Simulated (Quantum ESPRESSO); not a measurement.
# O K edges of Ca3GeO, Ti6O and SrMoO3

How do the cations around the absorber shape the O K edge?

Each spectrum comes from a core-hole supercell calculation (Quantum ESPRESSO XSpectra, LDA, excited-electron core hole (neutral cell), supercells with 5.8 to 7.0 Å between holes, Lorentzian half width 0.4 eV up to 4 eV, rising linearly to 1.75 eV at 25 eV (folded afterwards from narrower runs)). Logs are left out.

## (1) The absorbers

| crystal | absorber's surroundings | own zero (eV) | rising edge (eV) | first and strongest maxima up to 24 eV above its own zero, eV (height) |
| --- | --- | --- | --- | --- |
| Ca3GeO (Pm-3m) | 6 Ca at 2.36 Å (octahedral, site symmetry m-3m) | 526.3 | 526.2 | 0.8 eV (1.69), 4.0 eV (2.58), 6.8 eV (1.11) and 13.9 eV (0.90) |
| Ti6O (P-31m) | 6 Ti at 2.08 Å (octahedral, site symmetry -3m) | 527.1 | 527.2 | 1.7 eV (2.80), 3.2 eV (2.07), 10.4 eV (1.12) and 15.8 eV (0.79) |
| SrMoO3 (Pm-3m) | 2 Mo at 2.04 Å (linear, site symmetry 4/mmm) | 525.7 | 525.6 | 0.3 eV (0.98), 3.6 eV (2.29), 10.3 eV (1.26) and 16.8 eV (0.87) |

The rising edge is the photon energy at which the scaled intensity first reaches 0.6 (total-energy differences, less 8.8 eV, the free-atom term for the hole's spin); it carries a common error. In the free atom LDA prices this hole about 4 eV below PBE, which is itself good to a few eV.

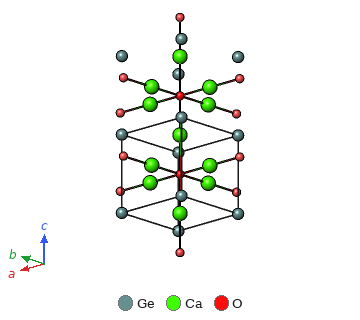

Ca3GeO (Pm-3m) (germanium teal, calcium green, oxygen red). 1×1×2 cells are drawn. Some periodic images of atoms are drawn too.

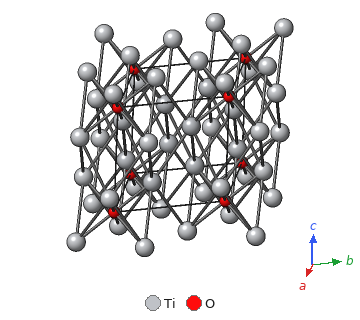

Ti6O (P-31m) (titanium light grey, oxygen red). Some periodic images of atoms are drawn too.

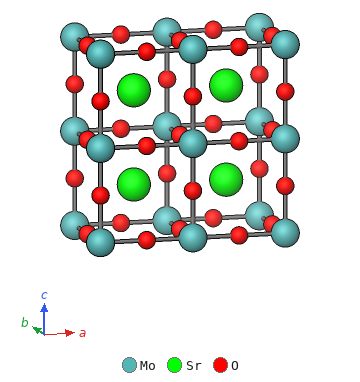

SrMoO3 (Pm-3m) (molybdenum teal, strontium green, oxygen red). 2×1×2 cells are drawn. Some periodic images of atoms are drawn too.

## (2) The spectra

Energy from 525.7 eV, the lowest zero; each curve has a mean of 1 over its first 20 eV:

```tsv
E (eV)	Ca3GeO	Ti6O	SrMoO3
-2.0	0.08	0.06	0.09
-0.5	0.19	0.11	0.36
1.0	1.43	0.33	0.75
2.5	1.37	1.98	1.32
4.0	1.83	1.91	2.19
5.5	1.87	1.28	1.22
7.0	0.98	0.80	0.73
8.5	0.63	0.53	1.02
10.0	0.50	0.67	1.24
11.5	0.63	1.09	0.97
13.0	0.76	0.82	0.60
14.5	0.90	0.72	0.61
16.0	0.82	0.77	0.82
17.5	0.74	0.79	0.83
19.0	0.74	0.76	0.65
20.5	0.85	0.69	0.52
22.0	0.88	0.69	0.48
23.5	0.84	0.74	0.54
25.0	0.77	0.74	0.64
26.5	0.70	0.70	0.76
28.0	0.69	0.65	0.86
29.5	0.66	0.63	0.92
31.0	0.65	0.64	0.90
```

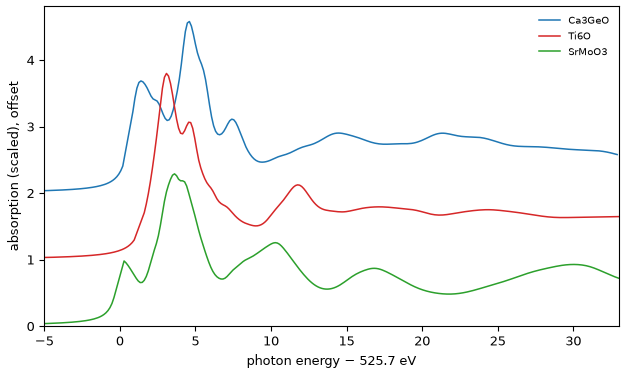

The O K edges.

## (3) Reading

After the best relative shift (up to 4 eV allowed) the most alike pair, SrMoO3 (Pm-3m) and Ti6O (P-31m), differs by 31 % r.m.s., the least alike, Ti6O (P-31m) and Ca3GeO (Pm-3m), by 41 %. Between 0 and 20 eV on the axis shown, these two part most near 3.2 eV, where Ti6O (P-31m) is higher by 1.7. The rising edges span 1.6 eV, lowest for SrMoO3 (Pm-3m). For Ca3GeO (Pm-3m): a K edge sees empty p states on the absorber. For Ti6O (P-31m): a K edge sees empty p states; the first features are O p mixed into the empty d states of the Ti neighbours, and the broad ones above probably into the cations' higher empty bands. For SrMoO3 (Pm-3m): a K edge sees empty p states; the first features are O p mixed into the empty d states of the Mo neighbours, and the broad ones above probably into the cations' higher empty bands.

 Lifetime broadening is put in by hand, and intensities beyond about 20 eV depend on it. No gap over 0.35 eV is found on the unit cell's mesh (right for a metal, a fault of the functional for a small-gap or correlated insulator) in Ca3GeO (Pm-3m), Ti6O (P-31m) and SrMoO3 (Pm-3m). Some cells keep the holes under 6.5 Å apart, so shapes are probably not fully converged. The structures are entries of the Crystallography Open Database and the Materials Project (computed), used as given.

Wall times in the study that this comes from, which may hold more runs than are used here (LDA), on shared hosts:

| program | run | formula | atoms | k-mesh | cutoff | core hole | hardware | runs | wall time |
| --- | --- | --- | --- | --- | --- | --- | --- | --- | --- |
| Quantum ESPRESSO's pw.x | SCF | SrMoO3 | 5 | 7×7×7 | 50 Ry | – | 4 MPI ranks of Arm Neoverse V2 | 1 | 21 s |
| Quantum ESPRESSO's pw.x | SCF | SrMoO3 | 10 | 6×6×6 | 50 Ry | various | 4 MPI ranks of Arm Neoverse V2 | 3 | 55 to 89 s each |
| Quantum ESPRESSO's ld1.x | pseudopotential | SrMoO3 | 10 | – | – | XCH | 1 thread of Arm Neoverse V2 | 1 | 0.62 s |
| Quantum ESPRESSO's xspectra.x | absorption spectrum | SrMoO3 | 10 | 7×7×7 | 50 Ry | XCH | 4 MPI ranks of Arm Neoverse V2 | 1 | 6.5 min |
| Quantum ESPRESSO's pw.x | SCF | Ti6O | 7 | 6×6×6 | 52 Ry | – | 8 MPI ranks of AMD EPYC 9B45 (Zen 5) | 1 | 13 s |
| Quantum ESPRESSO's pw.x | SCF | Ti6O | 21 | 4×4×4 | 52 Ry | various | 8 MPI ranks of AMD EPYC 9B45 (Zen 5) | 3 | 86 s to 2 min each |
| Quantum ESPRESSO's ld1.x | pseudopotential | Ti6O | 21 | – | – | XCH | 1 thread of AMD EPYC 9B45 (Zen 5) | 1 | 0.65 s |
| Quantum ESPRESSO's xspectra.x | absorption spectrum | Ti6O | 21 | 5×5×5 | 52 Ry | XCH | 8 MPI ranks of AMD EPYC 9B45 (Zen 5) | 1 | 6.8 min |
| Quantum ESPRESSO's pw.x | SCF | Ca3GeO | 5 | 6×6×6 | 50 Ry | – | 4 MPI ranks of Arm Neoverse V1 | 1 | 22 s |
| Quantum ESPRESSO's pw.x | SCF | Ca3GeO | 10 | 5×5×5 | 50 Ry | various | 4 MPI ranks of Arm Neoverse V1 | 3 | 59 to 60 s each |
| Quantum ESPRESSO's ld1.x | pseudopotential | Ca3GeO | 10 | – | – | XCH | 1 thread of Arm Neoverse V1 | 1 | 0.65 s |
| Quantum ESPRESSO's xspectra.x | absorption spectrum | Ca3GeO | 10 | 6×6×6 | 50 Ry | XCH | 4 MPI ranks of Arm Neoverse V1 | 1 | 3.4 min |

Each time is that of one step. Some steps read the files of earlier runs, which need not all be listed here.

[Logs are printed without paths, hosts, clocks, repeated set-up lines and the standing remarks that a program may print on its own settings, such as how far it seeks lower states.]

[Hosts, paths, dates, database ids (printed as entryN), source tags and the programs' standing remarks are cut or masked in the printed files.]

[This study's Quantum ESPRESSO runs used version 7.5.]
